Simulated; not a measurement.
System: CeO₂, space group Fm-3m (No. 225).

Input file:
```
crystal:
  lattice:
    - [0.0, 2.7186496186, 2.7186496186]
    - [2.7186496186, 0.0, 2.7186496186]
    - [2.7186496186, 2.7186496186, 0.0]
  atoms:
    - { symbol: Ce, position: [0.0, 0.0, 0.0] }
    - { symbol: O, position: [0.25, 0.25, 0.25] }
    - { symbol: O, position: [0.75, 0.75, 0.75] }
kpoints:
  mp_grid: { grid: [6, 6, 6] }
hamiltonian:
  xc: r2scan
scf:
  occupations: { method: fixed }
dielectric: {}
```

Command:
```bash
dft run input.yaml --threads 4 --pin off --max-ram 7372MiB --backend cpu --events-out ev --progress --plain --runs-dir out
```

Calculation: Born effective charges by linear response at the zone centre, in units of the proton charge, Cartesian axes of the given cell; DFT, r2SCAN, plane waves, PAW. Level: r2SCAN, no spin polarisation.

- periodic directions: 3
- potentials: PAW
- wave cutoff: 500 eV
- k mesh: 6×6×6

Predict the mean Born effective charge of each atom. The cases: Ce; O 1; O 2.

The largest in size is that of Ce, 5.73 e, and the charges add up to 0.00 e. The charges are isotropic.

| atom | mean Born effective charge (e) |
| --- | --- |
| Ce | 5.729 |
| O 1 | −2.864 |
| O 2 | −2.864 |

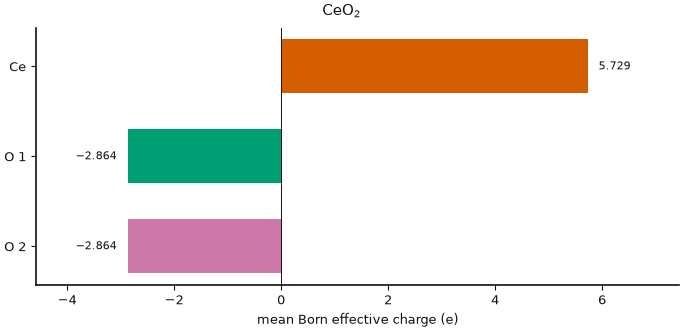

Time and hardware: the run behind this (3 atoms in its input) took 11 s (wall time) on 4 threads of AMD EPYC 9R45 (Zen 5), with a peak memory of 0.77 GiB. The host was shared with other jobs. The program was a development build.
